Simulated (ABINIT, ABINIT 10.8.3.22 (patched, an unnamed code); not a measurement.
# How the form of the self-energy moves the gap of MgS (F-43m)

Wanted: the gap of MgS (F-43m) under several approximations, with cost.

Program: ABINIT 10.8.3.22 (patched build). Level of theory: LDA and many-body steps on it, plane waves. Results are calculated unless marked as measured.

## 1. Set-up

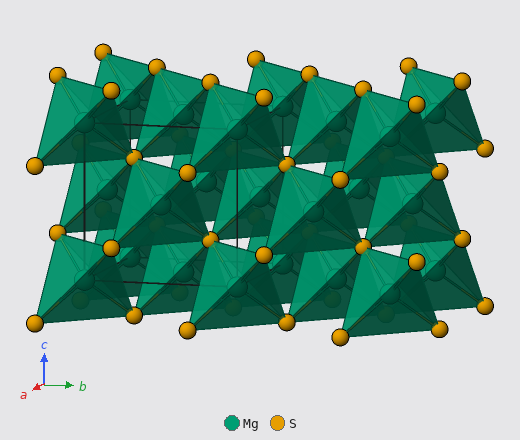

The cell as given, slightly off an axis (magnesium teal, sulfur orange). 1×2×1 cells are drawn. This picture shows the conventional cell, with its axes. Some periodic images of atoms are drawn too.

The cell and positions are those that the Materials Project relaxed with its own functionals (PBE, PBE+U or r2SCAN), kept fixed. This is not the form that MgS usually takes at ambient conditions.

## 2. Empty states on the mesh, 4×4×4 mesh, 89 bands

This step: ABINIT 10.8.3.22 (patched build); DFT, LDA, plane waves, norm-conserving pseudopotentials.

The sums over transitions need many empty states on a uniform mesh; this step solves for them.

Input file run.abi:

```
acell 3*1.0 Angstrom
rprim 
  -0.000000000000 2.833120046800 2.833120046800
  2.833120046800 -0.000000000000 2.833120046800
  2.833120046800 2.833120046800 -0.000000000000
ntypat 2
znucl 12 16
natom 2
typat 1 2
xred 
  0.000000000000 0.000000000000 0.000000000000
  0.750000000000 0.750000000000 0.750000000000
pp_dirpath "pseudos"
pseudos "Mg.upf, S.upf"
ecut 38
ngkpt 4 4 4
nshiftk 1
shiftk 0 0 0
kptopt 1
chksymbreak 0
iscf -2
irdden 1
istwfk *1
nband 89
nbdbuf 8
tolwfr 1e-09
nstep 60
prtvol 0
indata_prefix "in"
outdata_prefix "out"
tmpdata_prefix "tmp"
```

Run with:

```console
abinit run.abi > log
```

Numbers of over 12 decimals in the logs are rounded to 6 here.

What it wrote:

```text
.Version 10.8.3.22 of ABINIT. v10.8.2 released Aug 2026.

 Symmetries : space group F-4 3 m (#216); Bravais cF (face-center cubic)
[... echo of the input left out ...]
== DATASET  1 ==================================================================
-   mpi_nproc: 1, omp_nthreads: -1 (-1 if OMP is not activated)

--- !DatasetInfo
iteration_state: {dtset: 1, }
dimensions: {natom: 2, nkpt: 8, mband: 89, nsppol: 1, nspinor: 1, nspden: 1, mpw: 3479, }
cutoff_energies: {ecut:  38.0, pawecutdg:  -1.0, }
[...]
2.59960    2.64356    2.68157    2.68157    2.68157    2.81708    2.81708    2.81708
   2.94385    2.94385    2.94385    2.99406    2.99406    3.01621    3.01621    3.01621
   3.09984
 prteigrs : prtvol=0 or 1, do not print more k-points.

== END DATASET(S) ==============================================================
================================================================================

 -outvars: echo values of variables after computation  --------
            nband          89
             nkpt           8
          spgroup         216
 [... the other variables as echoed above ...]

 Calculation completed.
```

The job ended after 55 s (1 MPI rank of Arm Neoverse V1, shared host; peak memory 0.1 GiB).

This step gave:

* gap: 3.165 eV
* k of the valence top: 0, 0, 0
* k of the conduction bottom: 0, 0, 0
* least direct gap: 3.165 eV
* k points computed: 8
* lowest point of the top converged band, above the valence top: 71.2669 eV

On this mesh the gap is 3.165 eV.

The density comes from a self-consistent run that is not shown.

## 3. Screening, 4×4×4 mesh, 38 bands, screening to 114.3 eV

The RPA dielectric matrix is built and inverted for each q.

This step: RPA screening on LDA, plane waves, norm-conserving pseudopotentials.

run.abi, as its differences from that of step 2:

```diff
@@ -20,10 +20,11 @@
 chksymbreak 0
-iscf -2
-irdden 1
 istwfk *1
-nband 89
-nbdbuf 8
-tolwfr 1e-09
-nstep 60
-prtvol 0
+occopt 1
+irdwfk 1
+optdriver 3
+nband 38
+ecuteps 4.2
+inclvkb 2
+awtr 1
+symchi 1
 indata_prefix "in"
```

Run with:

```console
abinit run.abi > log
```

What it wrote:

```text
.Version 10.8.3.22 of ABINIT. v10.8.2 released Aug 2026.

 Symmetries : space group F-4 3 m (#216); Bravais cF (face-center cubic)
[... echo of the input left out ...]
== DATASET  1 ==================================================================
-   mpi_nproc: 1, omp_nthreads: -1 (-1 if OMP is not activated)

--- !DatasetInfo
iteration_state: {dtset: 1, }
dimensions: {natom: 2, nkpt: 8, mband: 38, nsppol: 1, nspinor: 1, nspden: 1, mpw: 3479, }
cutoff_energies: {ecut:  38.0, pawecutdg:  -1.0, }
electrons: {nelect:   1.60000000E+01, charge:   0.00000000E+00, occopt:   1.00000000E+00, tsmear:   1.00000000E-02, }

 SCREENING: Calculation of the susceptibility and dielectric matrices

 Based on a program developped by R.W. Godby, V. Olevano, G. Onida, and L. Reining.
 Incorporated in ABINIT by V. Olevano, G.-M. Rignanese, and M. Torrent.
.Using double precision arithmetic ; gwpc =  8

[... cell and pseudopotentials left out ...]
--------------------------------------------------------------------------------

 ==== K-mesh for the wavefunctions ====
 Number of points in the irreducible wedge :     8
[... list of points left out ...]
 Together with 24 symmetry operations and time-reversal symmetry
 yields    64 points in the full Brillouin Zone.

 ==== Q-mesh for the screening function ====
 Number of points in the irreducible wedge :     8
[... list of points left out ...]
 Together with 24 symmetry operations and time-reversal symmetry
 yields    64 points in the full Brillouin Zone.

 setmesh: FFT mesh size selected  =    27x   27x   27
          total number of points  =        19683

 vcoul_init : cutoff-mode = AUXILIARY_FUNCTION
 q-points for optical limit:   1
     1)      0.000010    0.000020    0.000030

- screening: taking advantage of time-reversal symmetry
- Maximum band index for partially occupied states nbvw = 8
- Remaining bands to be divided among processors   nbcw = 30
- Number of bands treated by each node ~30

 Number of electrons calculated from density =   16.0000; Expected =   16.0000
 average of density, n =  0.052131
 r_s =    1.6606
 omega_plasma =   22.0244 [eV]

 calculating chi0 at frequencies [eV] :
  1    0.000000E+00    0.000000E+00
  2    0.000000E+00    2.202444E+01

--------------------------------------------------------------------------------
  q-point number  1        q = ( 0.000000, 0.000000, 0.000000) [r.l.u.]
--------------------------------------------------------------------------------
[... chi0 elements left out ...]
 For q-point:  0.000010 0.000020 0.000030
  dielectric constant =   4.3662
  dielectric constant without local fields =   5.1451

  Average fulfillment of the sum rule on Im[epsilon] for q-point    1 :     37.93  [%]
[... wings left out ...]
  q-point number  2        q = ( 0.250000, 0.000000, 0.000000) [r.l.u.]
--------------------------------------------------------------------------------
[... chi0 elements left out ...]
  Average fulfillment of the sum rule on Im[epsilon] for q-point    2 :     49.92  [%]

 [... 6 further q-points ...]
```

Wall time 16 s (1 MPI rank); peak memory 0.18 GiB.

Numbers from this step:

```
ε∞ with local fields, on this mesh, along the program's q direction : 4.366
the same without local fields                                       : 5.145
plasma frequency                                                    : 22.02 eV
plane waves in the screening matrix                                 : 137
```

Local fields lower ε∞ by 15 %. On a Γ-centred mesh this coarse the value itself is usually too large, while a short band sum pulls it down.

## 4. G0W0, Godby-Needs plasmon pole

The self-energy is evaluated for the states that the input lists, and the levels follow from it, in one-shot runs by the linearised quasiparticle equation.

This step: G0W0 on LDA, plane waves, norm-conserving pseudopotentials.

run.abi, as its differences from that of step 3:

```diff
@@ -23,8 +23,15 @@
 irdwfk 1
-optdriver 3
+optdriver 4
 nband 38
+gwcalctyp 0
+ecutsigx 38
+symsigma 1
+nkptgw 1
+kptgw 
+  0.0000000000 0.0000000000 0.0000000000
+bdgw 
+  6 12
 ecuteps 4.2
-inclvkb 2
-awtr 1
-symchi 1
+irdscr 1
+ppmodel 1
 indata_prefix "in"
```

Run with:

```console
abinit run.abi > log
```

What it wrote:

```text
.Version 10.8.3.22 of ABINIT. v10.8.2 released Aug 2026.

 Symmetries : space group F-4 3 m (#216); Bravais cF (face-center cubic)
[... echo of the input left out ...]
== DATASET  1 ==================================================================
-   mpi_nproc: 1, omp_nthreads: -1 (-1 if OMP is not activated)

--- !DatasetInfo
iteration_state: {dtset: 1, }
dimensions: {natom: 2, nkpt: 8, mband: 38, nsppol: 1, nspinor: 1, nspden: 1, mpw: 3479, }
cutoff_energies: {ecut:  38.0, pawecutdg:  -1.0, }
electrons: {nelect:   1.60000000E+01, charge:   0.00000000E+00, occopt:   1.00000000E+00, tsmear:   1.00000000E-02, }

 SIGMA: Calculation of the GW corrections

 Based on a program developped by R.W. Godby, V. Olevano, G. Onida, and L. Reining.
 Incorporated in ABINIT by V. Olevano, G.-M. Rignanese, and M. Torrent.
.Using double precision arithmetic ; gwpc =  8

[... cell and pseudopotentials left out ...]
--------------------------------------------------------------------------------

 ==== K-mesh for the wavefunctions ====
 Number of points in the irreducible wedge :     8
[... list of points left out ...]
 Together with 24 symmetry operations and time-reversal symmetry
 yields    64 points in the full Brillouin Zone.

 ==== Q-mesh for screening function ====
 Number of points in the irreducible wedge :     8
[... list of points left out ...]
 Together with 24 symmetry operations and time-reversal symmetry
 yields    64 points in the full Brillouin Zone.

 vcoul_init : cutoff-mode = AUXILIARY_FUNCTION
 q-points for optical limit:   1
     1)      0.000010    0.000020    0.000030
 setmesh: FFT mesh size selected  =    45x   45x   45
          total number of points  =        91125

 Number of electrons calculated from density =   16.0000; Expected =   16.0000
 average of density, n =  0.052131
 r_s =    1.6606
 omega_plasma =   22.0244 [eV]

 === KS Band Gaps ===
  >>>> For spin  1
   Minimum direct gap =   3.1654 [eV], located at k-point      :   0.0000  0.0000  0.0000
   Fundamental gap    =   3.1654 [eV], Top of valence bands at :   0.0000  0.0000  0.0000
                                       Bottom of conduction at :   0.0000  0.0000  0.0000
 SIGMA fundamental parameters:
 PLASMON POLE MODEL  1
 number of plane-waves for SigmaX                 3479
 number of plane-waves for SigmaC and W            137
 number of plane-waves for wavefunctions          3479
 number of bands                                    38
 number of independent spin polarizations            1
 number of spinorial components                      1
 number of k-points in IBZ                           8
 number of q-points in IBZ                           8
 number of symmetry operations                      24
 number of k-points in BZ                           64
 number of q-points in BZ                           64
 number of frequencies for dSigma/dE                 9
 frequency step for dSigma/dE [eV]                0.25
 number of omega for Sigma on real axis              0
 max omega for Sigma on real axis  [eV]           0.00
 zcut for avoiding poles [eV]                     0.10

 EPSILON^-1 parameters (SCR file):
 dimension of the eps^-1 matrix on file            137
 dimension of the eps^-1 matrix used               137
 number of plane-waves for wavefunctions          3479
 number of bands                                    38
 number of q-points in IBZ                           8
 number of frequencies                               2
 number of real frequencies                          1
 number of imag frequencies                          1

 matrix elements of self-energy operator (all in [eV])

 Perturbative Calculation

--- !SelfEnergy_ee
iteration_state: {dtset: 1, }
kpoint     : [   0.000,    0.000,    0.000, ]
spin       : 1
KS_gap     :    3.165
QP_gap     :    4.926
Delta_QP_KS:    1.761
data: !SigmaeeData |
     Band     E0 <VxcDFT>   SigX SigC(E0)      Z dSigC/dE  Sig(E)    E-E0       E
        6   1.305 -12.870 -16.221   2.265   0.780  -0.282 -13.717  -0.847   0.458
        7   1.305 -12.870 -16.221   2.265   0.780  -0.282 -13.717  -0.847   0.458
        8   1.305 -12.870 -16.221   2.265   0.780  -0.282 -13.717  -0.847   0.458
        9   4.470  -9.360  -5.069  -3.172   0.817  -0.223  -8.446   0.914   5.384
       10   9.041 -10.175  -4.841  -3.566   0.810  -0.235  -8.744   1.431  10.472
       11   9.041 -10.175  -4.841  -3.566   0.810  -0.235  -8.744   1.431  10.472
       12   9.041 -10.175  -4.841  -3.566   0.810  -0.235  -8.744   1.431  10.472

== END DATASET(S) ==============================================================
================================================================================

 -outvars: echo values of variables after computation  --------
           etotal      0.0000000000E+00
            nband          38
             nkpt           8
          spgroup         216
 [... the other variables as echoed above ...]

 Calculation completed.
```

The job ended after 4.7 s (1 MPI rank; peak memory 0.22 GiB).

Numbers from this step:

| Item | Value |
| --- | --- |
| G0W0 gap on the points computed | 4.926 eV |
| starting gap on the mesh | 3.165 eV |
| k of the valence top | 0, 0, 0 |
| k of the conduction bottom | 0, 0, 0 |
| Z at the valence top | 0.78 |
| Z at the conduction bottom | 0.817 |
| least direct G0W0 gap on the computed points | 4.926 eV |

The gap on the mesh goes from 3.17 eV to 4.93 eV, a correction of +1.76 eV.

## 5. G0W0, Engel-Farid plasmon pole

run.abi, as its differences from that of step 4:

```diff
@@ -35,3 +35,3 @@
 irdscr 1
-ppmodel 1
+ppmodel 4
 indata_prefix "in"
```

Run with:

```console
abinit run.abi > log
```

What it wrote:

```text
.Version 10.8.3.22 of ABINIT. v10.8.2 released Aug 2026.

 Symmetries : space group F-4 3 m (#216); Bravais cF (face-center cubic)
[... echo of the input left out ...]
== DATASET  1 ==================================================================
-   mpi_nproc: 1, omp_nthreads: -1 (-1 if OMP is not activated)

--- !DatasetInfo
iteration_state: {dtset: 1, }
dimensions: {natom: 2, nkpt: 8, mband: 38, nsppol: 1, nspinor: 1, nspden: 1, mpw: 3479, }
cutoff_energies: {ecut:  38.0, pawecutdg:  -1.0, }
electrons: {nelect:   1.60000000E+01, charge:   0.00000000E+00, occopt:   1.00000000E+00, tsmear:   1.00000000E-02, }

 SIGMA: Calculation of the GW corrections

 Based on a program developped by R.W. Godby, V. Olevano, G. Onida, and L. Reining.
 Incorporated in ABINIT by V. Olevano, G.-M. Rignanese, and M. Torrent.
.Using double precision arithmetic ; gwpc =  8

[... cell and pseudopotentials left out ...]
--------------------------------------------------------------------------------

 ==== K-mesh for the wavefunctions ====
 Number of points in the irreducible wedge :     8
[... list of points left out ...]
 Together with 24 symmetry operations and time-reversal symmetry
 yields    64 points in the full Brillouin Zone.

 ==== Q-mesh for screening function ====
 Number of points in the irreducible wedge :     8
[... list of points left out ...]
 Together with 24 symmetry operations and time-reversal symmetry
 yields    64 points in the full Brillouin Zone.

 vcoul_init : cutoff-mode = AUXILIARY_FUNCTION
 q-points for optical limit:   1
     1)      0.000010    0.000020    0.000030
 setmesh: FFT mesh size selected  =    45x   45x   45
          total number of points  =        91125

 Number of electrons calculated from density =   16.0000; Expected =   16.0000
[...]
number of q-points in BZ                           64
 number of frequencies for dSigma/dE                 9
 frequency step for dSigma/dE [eV]                0.25
 number of omega for Sigma on real axis              0
 max omega for Sigma on real axis  [eV]           0.00
 zcut for avoiding poles [eV]                     0.10

 EPSILON^-1 parameters (SCR file):
 dimension of the eps^-1 matrix on file            137
 dimension of the eps^-1 matrix used               137
 number of plane-waves for wavefunctions          3479
 number of bands                                    38
 number of q-points in IBZ                           8
 number of frequencies                               2
 number of real frequencies                          1
 number of imag frequencies                          1

 matrix elements of self-energy operator (all in [eV])

 Perturbative Calculation

--- !SelfEnergy_ee
iteration_state: {dtset: 1, }
kpoint     : [   0.000,    0.000,    0.000, ]
spin       : 1
KS_gap     :    3.165
QP_gap     :    4.969
Delta_QP_KS:    1.804
data: !SigmaeeData |
     Band     E0 <VxcDFT>   SigX SigC(E0)      Z dSigC/dE  Sig(E)    E-E0       E
        6   1.305 -12.870 -16.221   2.101   0.799  -0.252 -13.868  -0.999   0.306
        7   1.305 -12.870 -16.221   2.101   0.799  -0.252 -13.868  -0.999   0.306
        8   1.305 -12.870 -16.221   2.101   0.799  -0.252 -13.868  -0.999   0.306
        9   4.470  -9.360  -5.069  -3.324   0.834  -0.200  -8.554   0.805   5.276
       10   9.041 -10.175  -4.841  -3.624   0.828  -0.207  -8.758   1.416  10.457
       11   9.041 -10.175  -4.841  -3.624   0.828  -0.207  -8.758   1.416  10.457
       12   9.041 -10.175  -4.841  -3.624   0.828  -0.207  -8.758   1.416  10.457

== END DATASET(S) ==============================================================
================================================================================

 -outvars: echo values of variables after computation  --------
           etotal      0.0000000000E+00
            nband          38
             nkpt           8
          spgroup         216
 [... the other variables as echoed above ...]

 Calculation completed.
```

The job ended after 3.4 s (1 MPI rank; peak memory 0.22 GiB).

Numbers from this step:

```yaml
g0w0_gap_on_the_points_computed: 4.97 eV
starting_gap_on_the_mesh: 3.165 eV
k_of_the_valence_top: 0, 0, 0
k_of_the_conduction_bottom: 0, 0, 0
z_at_the_valence_top: 0.799
z_at_the_conduction_bottom: 0.834
least_direct_g0w0_gap_on_the_computed_points: 4.97 eV
```

Against G0W0 in ABINIT (4×4×4 mesh, 38 bands, screening to 114.3 eV, Godby-Needs plasmon pole), the gap moves by +0.044 eV.

## 6. G0W0, Hybertsen-Louie plasmon pole

run.abi, as its differences from that of step 5:

```diff
@@ -35,3 +35,3 @@
 irdscr 1
-ppmodel 4
+ppmodel 2
 indata_prefix "in"
```

Run with:

```console
abinit run.abi > log
```

What it wrote:

```text
.Version 10.8.3.22 of ABINIT. v10.8.2 released Aug 2026.

 Symmetries : space group F-4 3 m (#216); Bravais cF (face-center cubic)
[... echo of the input left out ...]
== DATASET  1 ==================================================================
-   mpi_nproc: 1, omp_nthreads: -1 (-1 if OMP is not activated)

--- !DatasetInfo
iteration_state: {dtset: 1, }
dimensions: {natom: 2, nkpt: 8, mband: 38, nsppol: 1, nspinor: 1, nspden: 1, mpw: 3479, }
cutoff_energies: {ecut:  38.0, pawecutdg:  -1.0, }
[...]
10   9.041 -10.175  -4.841  -3.860   0.865  -0.156  -8.901   1.274  10.315
       11   9.041 -10.175  -4.841  -3.860   0.865  -0.156  -8.901   1.274  10.315
       12   9.041 -10.175  -4.841  -3.860   0.865  -0.156  -8.901   1.274  10.315

== END DATASET(S) ==============================================================
================================================================================

 -outvars: echo values of variables after computation  --------
           etotal      0.0000000000E+00
            nband          38
             nkpt           8
          spgroup         216
 [... the other variables as echoed above ...]

 Calculation completed.
```

Run time: 5 s. Hardware: 1 MPI rank; peak memory 0.22 GiB.

Numbers from this step:

| Property | Result |
| --- | --- |
| G0W0 gap on the points computed | 5.083 eV |
| starting gap on the mesh | 3.165 eV |
| k of the valence top | 0, 0, 0 |
| k of the conduction bottom | 0, 0, 0 |
| least direct G0W0 gap on the computed points | 5.083 eV |

Against G0W0 in ABINIT (4×4×4 mesh, 38 bands, screening to 114.3 eV, Godby-Needs plasmon pole), the gap moves by +0.157 eV.

## 7. One-shot COHSEX

This step: one-shot COHSEX on LDA, plane waves, norm-conserving pseudopotentials.

run.abi, as its differences from that of step 6:

```diff
@@ -25,3 +25,3 @@
 nband 38
-gwcalctyp 0
+gwcalctyp 7
 ecutsigx 38
@@ -35,3 +35,2 @@
 irdscr 1
-ppmodel 2
 indata_prefix "in"
```

Run with:

```console
abinit run.abi > log
```

What it wrote:

```text
.Version 10.8.3.22 of ABINIT. v10.8.2 released Aug 2026.

 Symmetries : space group F-4 3 m (#216); Bravais cF (face-center cubic)
[... echo of the input left out ...]
== DATASET  1 ==================================================================
-   mpi_nproc: 1, omp_nthreads: -1 (-1 if OMP is not activated)

--- !DatasetInfo
iteration_state: {dtset: 1, }
dimensions: {natom: 2, nkpt: 8, mband: 38, nsppol: 1, nspinor: 1, nspden: 1, mpw: 3479, }
cutoff_energies: {ecut:  38.0, pawecutdg:  -1.0, }
[...]
10   9.041 -10.175  -4.841  -5.052   1.000   0.000  -9.893   0.281   9.323
       11   9.041 -10.175  -4.841  -5.052   1.000   0.000  -9.893   0.281   9.323
       12   9.041 -10.175  -4.841  -5.052   1.000   0.000  -9.893   0.281   9.323

== END DATASET(S) ==============================================================
================================================================================

 -outvars: echo values of variables after computation  --------
           etotal      0.0000000000E+00
            nband          38
             nkpt           8
          spgroup         216
 [... the other variables as echoed above ...]

 Calculation completed.
```

It took 2.6 s on 1 MPI rank; peak memory 0.22 GiB.

Numbers from this step:

```
quasiparticle gap on the points computed              : 6.129 eV
starting gap on the mesh                              : 3.165 eV
k of the valence top                                  : 0, 0, 0
k of the conduction bottom                            : 0, 0, 0
least direct quasiparticle gap on the computed points : 6.129 eV
```

Against G0W0 in ABINIT (4×4×4 mesh, 38 bands, screening to 114.3 eV, Godby-Needs plasmon pole), the gap moves by +1.203 eV.

[end of part 1 of 2]

[Paths, hosts, dates, memory and timing lines, banners, echoed tables and standing remarks are left out of the program output.]

[Logs are printed without paths, hosts, clocks, repeated set-up lines and the standing remarks that a program may print on its own settings, such as how far it seeks lower states.]

[Runs of the session that timed out or met a known fault of the program may be left out.]

[Hosts, paths, dates, database ids (printed as entryN), source tags and the programs' standing remarks are cut or masked in the printed files.]

[G0W0 gaps are taken among the corrected bands and points alone; a level outside them can change the order at an edge.]

[Where the unnamed code stands beside ABINIT at settings called matched, ABINIT's density can come from a denser mesh and the files from another edition; pairs whose starting gaps differed by over 0.03 eV were left out, so agreement reads better than it is.]
